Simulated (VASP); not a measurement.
# A slab model of the (0 0 1) face of TiS2, part 2 of 4

How does the (0 0 1) face of TiS2 behave as a surface? The start is a cell from a database of measured crystal structures.

VASP 6.6.1, plane waves and PAW; the level of theory is named at each step.

So far. Step 2 (The bulk reference): Energy at zero smearing: -19.73485 eV.

The database entry behind the starting cell is an old determination (1949), so it need not match the best structure at ambient conditions.

## Step 3: Relaxing the slab

This step: PBE, no spin polarisation; plane waves and PAW (S, Ti) (VASP 6.6.1).

System of this step: TiS2. The cell holds 6 atoms: 4 S and 2 Ti. Its edges and angles: a = 3.412 Å, b = 3.412 Å, c = 23.543 Å, α = 90.0°, β = 90.0°, γ = 120.0°. It derives from TiS2. the (0 0 1) slab of TiS2, cut from the database cell. Vacuum lies along c.

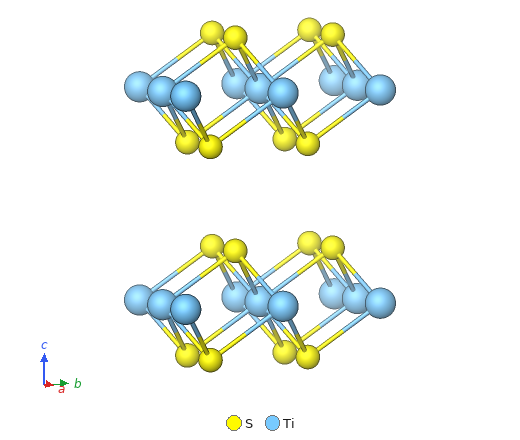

The cell of this step (sulfur yellow, titanium blue). 2×2×1 cells are drawn. Some periodic images of atoms are drawn too.

The free atoms relax, while those held by selective dynamics keep their cut positions.

Input file INCAR:

```
SYSTEM = TiS2
PREC = Normal
ENCUT = 300
EDIFF = 1E-05
NELM = 120
ISMEAR = 0
SIGMA = 0.05
LREAL = .FALSE.
ALGO = Fast
GGA = PE
NBANDS = 22
LORBIT = 11
LWAVE = .FALSE.
LCHARG = .FALSE.
KPAR = 2
IBRION = 2
NSW = 40
ISIF = 2
EDIFFG = -0.03
POTIM = 0.4
MAXMIX = 40
IDIPOL = 3
LDIPOL = .TRUE.
DIPOL = 0.5 0.5 0.5
```

Input file POSCAR:

```
TiS2
1.0
    3.4120005726      0.0000000000      0.0000000000
   -1.7060002863      2.9548791736      0.0000000000
    0.0000000000      0.0000000000     23.5425000000
S Ti
4 2
Selective dynamics
Direct
    0.6666666700      0.3333333300      0.3185727900  F F F
    0.3333333300      0.6666666700      0.4395242600  F F F
    0.6666666700      0.3333333300      0.5604757400  T T T
    0.3333333300      0.6666666700      0.6814272100  T T T
    0.0000000000      0.0000000000      0.3790485300  F F F
    0.0000000000      0.0000000000      0.6209514700  T T T
```

Input file KPOINTS:

```
Automatic mesh
0
Gamma
9 9 1
0 0 0
```

Potentials, in the order of the species: S and Ti (PBE family, release 64).

Started as:

```sh
mpirun -np 2 vasp_std
```

Output:

```text
[banner, memory and clock lines left out]
running    2 mpi-ranks, on    1 nodes
 distrk:  each k-point on    1 cores,    2 groups
 distr:  one band on    1 cores,    1 groups

 POSCAR found type information on POSCAR S Ti
 POSCAR found :  2 types and       6 ions
 LDA part: xc-table for (Slater+PW92), standard interpolation
 POSCAR, INCAR and KPOINTS ok, starting setup
 FFT: planning ... GRIDC
 FFT: planning ... GRID_SOFT
 FFT: planning ... GRID
 WAVECAR not read
 entering main loop
       N       E                     dE             d eps       ncg     rms          rms(c)
DAV:   1     0.221463159040E+03    0.22146E+03   -0.85441E+03   528   0.753E+02
DAV:   2    -0.696977057328E+01   -0.22843E+03   -0.21990E+03   736   0.210E+02
DAV:   3    -0.460054280192E+02   -0.39036E+02   -0.37645E+02   726   0.940E+01
DAV:   4    -0.473283186684E+02   -0.13229E+01   -0.13183E+01   656   0.202E+01
DAV:   5    -0.473717994108E+02   -0.43481E-01   -0.43476E-01   684   0.369E+00    0.250E+01
RMM:   6    -0.409310605041E+02    0.64407E+01   -0.55392E+01   565   0.415E+01    0.918E+00
RMM:   7    -0.400162046372E+02    0.91486E+00   -0.14361E+01   528   0.278E+01    0.113E+01
RMM:   8    -0.395718720839E+02    0.44433E+00   -0.74554E+00   536   0.192E+01    0.608E+00
RMM:   9    -0.394631967692E+02    0.10868E+00   -0.13347E+00   528   0.942E+00    0.200E+00
RMM:  10    -0.394876126626E+02   -0.24416E-01   -0.59723E-01   551   0.348E+00    0.132E+00
RMM:  11    -0.394918314568E+02   -0.42188E-02   -0.19955E-01   555   0.208E+00    0.521E-01
RMM:  12    -0.394880751730E+02    0.37563E-02   -0.27925E-02   565   0.866E-01    0.379E-01
RMM:  13    -0.394862596518E+02    0.18155E-02   -0.83435E-03   554   0.459E-01    0.178E-01
RMM:  14    -0.394864814713E+02   -0.22182E-03   -0.17612E-03   538   0.291E-01    0.244E-01
RMM:  15    -0.394861614587E+02    0.32001E-03   -0.30823E-03   556   0.278E-01    0.566E-02
RMM:  16    -0.394862302080E+02   -0.68749E-04   -0.10542E-03   575   0.126E-01    0.514E-02
RMM:  17    -0.394862429932E+02   -0.12785E-04   -0.97955E-05   481   0.644E-02    0.276E-02
RMM:  18    -0.394864259665E+02   -0.18297E-03   -0.13479E-04   488   0.505E-02    0.230E-02
RMM:  19    -0.394864401462E+02   -0.14180E-04   -0.27504E-05   394   0.327E-02    0.193E-02
RMM:  20    -0.394864959581E+02   -0.55812E-04   -0.23576E-05   368   0.259E-02    0.103E-02
RMM:  21    -0.394865262770E+02   -0.30319E-04   -0.20909E-05   357   0.192E-02    0.119E-02
RMM:  22    -0.394865530629E+02   -0.26786E-04   -0.10173E-05   334   0.251E-02    0.104E-02
RMM:  23    -0.394865671851E+02   -0.14122E-04   -0.26594E-06   318   0.132E-02    0.432E-03
RMM:  24    -0.394865878654E+02   -0.20680E-04   -0.41866E-06   313   0.898E-03    0.331E-03
RMM:  25    -0.394866041021E+02   -0.16237E-04   -0.17764E-06   299   0.721E-03    0.467E-03
RMM:  26    -0.394866064465E+02   -0.23444E-05   -0.18101E-07   162   0.399E-03
   1 F= -.39486606E+02 E0= -.39485212E+02  d E =-.394866E+02
 curvature:   0.00 expect dE= 0.000E+00 dE for cont linesearch  0.000E+00
 trial: gam= 0.00000 g(F)=  0.865E-03 g(S)=  0.000E+00 ort = 0.000E+00 (trialstep = 0.100E+01)
 search vector abs. value=  0.865E-03
 bond charge predicted
       N       E                     dE             d eps       ncg     rms          rms(c)
DAV:   1    -0.394871639031E+02   -0.55980E-03   -0.37449E-02   558   0.876E-01    0.112E-01
RMM:   2    -0.394874046945E+02   -0.24079E-03   -0.19948E-03   528   0.282E-01    0.178E-01
RMM:   3    -0.394875567441E+02   -0.15205E-03   -0.17927E-03   559   0.289E-01    0.944E-02
RMM:   4    -0.394873064688E+02    0.25028E-03   -0.37155E-04   525   0.141E-01    0.606E-02
RMM:   5    -0.394873029648E+02    0.35039E-05   -0.59665E-04   543   0.867E-02    0.307E-02
RMM:   6    -0.394873034553E+02   -0.49049E-06   -0.55445E-05   456   0.467E-02
   2 F= -.39487303E+02 E0= -.39485905E+02  d E =-.697009E-03
[... from here on, the cycles between the ionic steps are left out ...]
   3 F= -.39487664E+02 E0= -.39486272E+02  d E =-.105706E-02
   4 F= -.39488091E+02 E0= -.39486704E+02  d E =-.427972E-03
   5 F= -.39488811E+02 E0= -.39487430E+02  d E =-.114798E-02
   6 F= -.39488868E+02 E0= -.39487487E+02  d E =-.120484E-02
   7 F= -.39489057E+02 E0= -.39487674E+02  d E =-.188501E-03
   8 F= -.39489605E+02 E0= -.39488218E+02  d E =-.736481E-03
   9 F= -.39490685E+02 E0= -.39489289E+02  d E =-.181706E-02
  10 F= -.39492695E+02 E0= -.39491283E+02  d E =-.382622E-02
  11 F= -.39496364E+02 E0= -.39494930E+02  d E =-.749604E-02
  12 F= -.39502110E+02 E0= -.39500629E+02  d E =-.132417E-01
  13 F= -.39509838E+02 E0= -.39508294E+02  d E =-.209693E-01
  14 F= -.39514969E+02 E0= -.39513325E+02  d E =-.261011E-01
  15 F= -.39518048E+02 E0= -.39516399E+02  d E =-.307816E-02
  16 F= -.39518092E+02 E0= -.39516447E+02  d E =-.312278E-02
 curvature: -15.26 expect dE=-0.352E-02 dE for cont linesearch -0.101E-06
 trial: gam= 0.12547 g(F)=  0.231E-03 g(S)=  0.000E+00 ort = 0.176E-04 (trialstep = 0.182E+01)
 search vector abs. value=  0.976E-03
 bond charge predicted
       N       E                     dE             d eps       ncg     rms          rms(c)
DAV:   1    -0.395176983888E+02    0.39437E-03   -0.13499E-01   528   0.166E+00    0.221E-01
RMM:   2    -0.395181789171E+02   -0.48053E-03   -0.52495E-03   526   0.488E-01    0.217E-01
RMM:   3    -0.395182500480E+02   -0.71131E-04   -0.96024E-04   539   0.184E-01    0.128E-01
RMM:   4    -0.395182165584E+02    0.33490E-04   -0.25844E-04   538   0.946E-02    0.952E-02
RMM:   5    -0.395182061412E+02    0.10417E-04   -0.21024E-04   553   0.662E-02    0.786E-02
RMM:   6    -0.395182316332E+02   -0.25492E-04   -0.34031E-05   394   0.373E-02    0.311E-02
RMM:   7    -0.395182362596E+02   -0.46264E-05   -0.21114E-05   350   0.257E-02
  17 F= -.39518236E+02 E0= -.39516605E+02  d E =-.144047E-03
 trial-energy change:   -0.000144  1 .order   -0.000140   -0.000423    0.000144
 step:   1.3550(harm=  1.3550)  dis= 0.00741  next Energy=   -39.518250 (dE=-0.158E-03)
 reached required accuracy - stopping structural energy minimisation
```

Wall time 55 s (2 MPI ranks of AMD EPYC 9R45, shared host); peak memory 0.29 GiB; 1.8 min of CPU time.

OUTCAR, selected parts (step 3):

```text
  LATTYP: Found a hexagonal cell.
 ALAT       =     3.4120005726
 C/A-ratio  =     6.8999109171

The static configuration has the point symmetry D_3d.

 Found     12 irreducible k-points:

   k-points           NKPTS =     12   k-points in BZ     NKDIM =     12   number of bands    NBANDS=     22

   dimension x,y,z NGX =    14 NGY =   14 NGZ =  100
   dimension x,y,z NGXF=    28 NGYF=   28 NGZF=  200

   ENCUT  =  300.0 eV  22.05 Ry    4.70 a.u.   4.82  4.82 33.25*2*pi/ulx,y,z

   NELECT =      32.0000    total number of electrons

 dipolmoment           0.000000      0.000000      0.000264 electrons x Angstroem

 E-fermi :  -1.1382

 k-point     1 :       0.0000    0.0000    0.0000
  band No.  band energies     occupation
    ...
     10      -3.8876      2.00000
     11      -2.8389      2.00000
     12      -2.1869      2.00000
     13      -1.1218      0.64231
     14      -1.1215      0.63763
     15      -1.0995      0.27409
     16      -1.0993      0.27123
     17      -0.7555      0.00000
     18      -0.7555      0.00000
     19      -0.7526      0.00000
    ...

 k-point     2 :       0.1111    0.0000    0.0000
  band No.  band energies     occupation
    ...
     12      -2.1885      2.00000
     13      -2.1556      2.00000
     14      -1.9616      2.00000
     15      -1.7033      2.00000
     16      -1.6803      2.00000
     17      -0.5867      0.00000
     18      -0.5677      0.00000
     19      -0.2134      0.00000
     20      -0.2068      0.00000
     21       0.0505      0.00000
    ...

  Total       -0.7413995     -0.7413995     -0.2580393      0.0000000      0.0000000      0.0000000
  in kB       -5.0045089     -5.0045089     -1.7417871      0.0000000      0.0000000      0.0000000
  external PRESSURE =      -3.9169350 kB  Pullay stress =       0.0000000 kB

  energy-cutoff  :      300.00
  volume of cell :      237.36
      direct lattice vectors                 reciprocal lattice vectors
     3.412000573  0.000000000  0.000000000     0.293083186  0.169211657  0.000000000
    -1.706000286  2.954879174  0.000000000     0.000000000  0.338423313  0.000000000
     0.000000000  0.000000000 23.542500000     0.000000000  0.000000000  0.042476373

 POSITION                                       TOTAL-FORCE (eV/Angst)
 -----------------------------------------------------------------------------------
      1.70600      0.98496      7.50000         0.000000     -0.000000      0.012765
     -0.00000      1.96992     10.34750        -0.000000     -0.000000     -0.032487
      1.70600      0.98496     13.82692        -0.000000      0.000000      0.007394
     -0.00000      1.96992     16.67253         0.000000     -0.000000     -0.020936
      0.00000      0.00000      8.92375        -0.000000     -0.000000      0.019941
      0.00000      0.00000     15.24775        -0.000000     -0.000000      0.013323
 -----------------------------------------------------------------------------------
    total drift:                               -0.000002     -0.000001     -0.018687

  FREE ENERGIE OF THE ION-ELECTRON SYSTEM (eV)
  ---------------------------------------------------
  free  energy   TOTEN  =       -39.5182362596 eV

  energy  without entropy=      -39.5149734275  energy(sigma->0) =      -39.51660484

 reached required accuracy - stopping structural energy minimisation

 vacuum level on the upper side and lower side of the slab         4.562         4.574

 total charge
# of ion       s       p       d       tot
------------------------------------------
    1        1.358   2.367   0.000   3.725
    2        1.358   2.367   0.000   3.724
    3        1.358   2.368   0.000   3.726
    4        1.358   2.367   0.000   3.725
    5        0.447   0.779   2.407   3.633
    6        0.448   0.780   2.408   3.636
--------------------------------------------------
tot          6.326  11.029   4.815  22.169

[... 1 part as in an earlier step ...]

[... 7 further parts left out ...]
```

CONTCAR:

```
TiS2
   1.00000000000000
     3.4120005725999998    0.0000000000000000    0.0000000000000000
    -1.7060002862999999    2.9548791736000002    0.0000000000000000
     0.0000000000000000    0.0000000000000000   23.5425000000000004
  S               Ti
     4     2
Selective dynamics
Direct
     0.6666666699999979    0.3333333300000021    0.3185727899999975   F   F   F
     0.3333333300000021    0.6666666699999979    0.4395242599999989   F   F   F
     0.6666666699999979    0.3333333300000021    0.5873173447941857   T   T   T
     0.3333333300000021    0.6666666699999979    0.7081886581594009   T   T   T
     0.0000000000000000    0.0000000000000000    0.3790485299999986   F   F   F
     0.0000000000000000    0.0000000000000000    0.6476689774268194   T   T   T
```

The run keeps the 6 symmetry operations of its start, so it cannot find a distortion of lower symmetry.

The steps of the relaxation:

| step | energy less that of the first step (eV) | largest force (eV/Å) |
| --- | --- | --- |
| 1 | 0.0000 | 0.1494 |
| 2 | -0.0007 | 0.0844 |
| 3 | -0.0011 | 0.0893 |
| 4 | -0.0015 | 0.0566 |
| 5 | -0.0022 | 0.1387 |
| 6 | -0.0023 | 0.1579 |
| 7 | -0.0025 | 0.1593 |
| 8 | -0.0030 | 0.1528 |
| 9 | -0.0041 | 0.1571 |
| 10 | -0.0061 | 0.1581 |
| 11 | -0.0098 | 0.1642 |
| 12 | -0.0155 | 0.1608 |
| 13 | -0.0232 | 0.1424 |
| 14 | -0.0284 | 0.2286 |
| 15 | -0.0314 | 0.0570 |
| 16 | -0.0315 | 0.0575 |
| 17 | -0.0316 | 0.0209 |

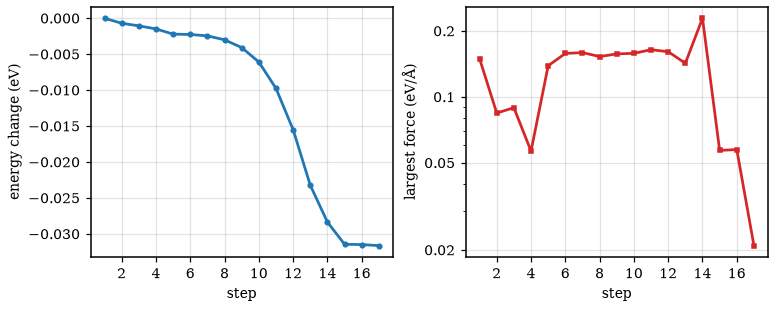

Energy and largest force along the relaxation.

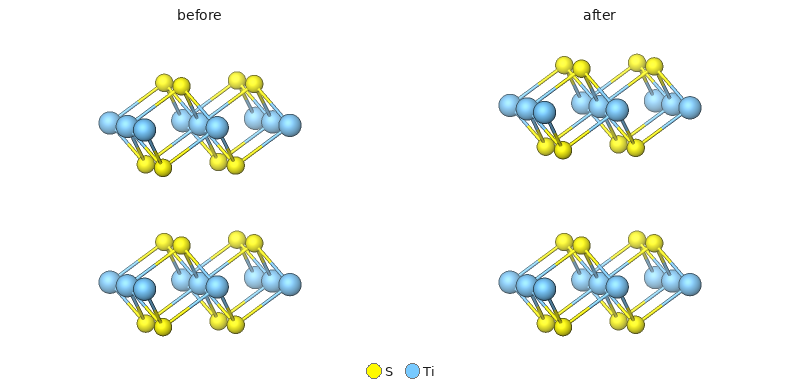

Before and after, at one scale.

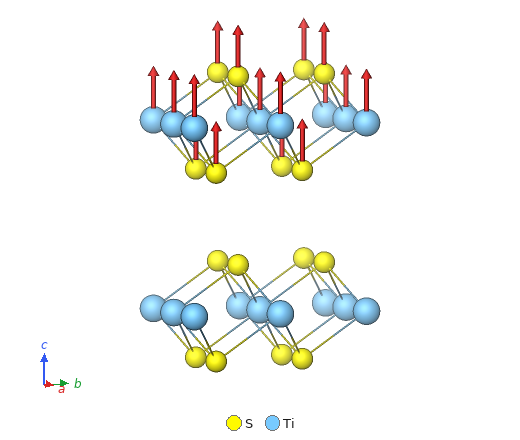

Displacements in the relaxation, exaggerated; the longest in the cell stands for 0.63 Å. 2×2×1 cells are drawn. Some periodic images of atoms are drawn too.

The atoms that moved most (Å):

| atom | dx | dy | dz | length |
| --- | --- | --- | --- | --- |
| S3 | 0.000 | 0.000 | 0.632 | 0.632 |
| S4 | 0.000 | 0.000 | 0.630 | 0.630 |
| Ti6 | 0.000 | 0.000 | 0.629 | 0.629 |

The relaxed structure:

```cif
data_structure
_symmetry_space_group_name_H-M 'P 1'
_symmetry_Int_Tables_number 1
_cell_length_a 3.4120
_cell_length_b 3.4120
_cell_length_c 23.5425
_cell_angle_alpha 90.000
_cell_angle_beta 90.000
_cell_angle_gamma 120.000
_cell_volume 237.36
loop_
_atom_site_label
_atom_site_type_symbol
_atom_site_fract_x
_atom_site_fract_y
_atom_site_fract_z
_atom_site_occupancy
S1 S 0.66667 0.33333 0.31857 1
S2 S 0.33333 0.66667 0.43952 1
S3 S 0.66667 0.33333 0.58732 1
S4 S 0.33333 0.66667 0.70819 1
Ti5 Ti 0.00000 0.00000 0.37905 1
Ti6 Ti 0.00000 0.00000 0.64767 1
```

Numbers from this step:

```yaml
electronic_cycles: 170
electrons: 32
free_energy_toten: -39.52 eV
energy_at_zero_smearing: -39.52 eV
fermi_energy: -1.138 eV
dipole_moment: 0, 0, 2.64e-4 e·Å
```

The run ended after 17 ionic steps, 0.032 eV below its first step, once the forces on the free atoms met EDIFFG = -0.03.

(Continued in part 3 of 4.)

[Lines on the potential files, build, host, timing and source positions are cut from VASP's logs without a mark.]

[Logs are printed without paths, hosts, clocks, repeated set-up lines and the standing remarks that a program may print on its own settings, such as how far it seeks lower states.]

[Hosts, paths, dates, database ids (printed as entryN), source tags and the programs' standing remarks are cut or masked in the printed files.]

[Runs that stopped without an error message from VASP are left out.]

[In band tables of VASP the shares of atoms and orbitals are scaled to a sum of 1 inside the atoms' spheres.]
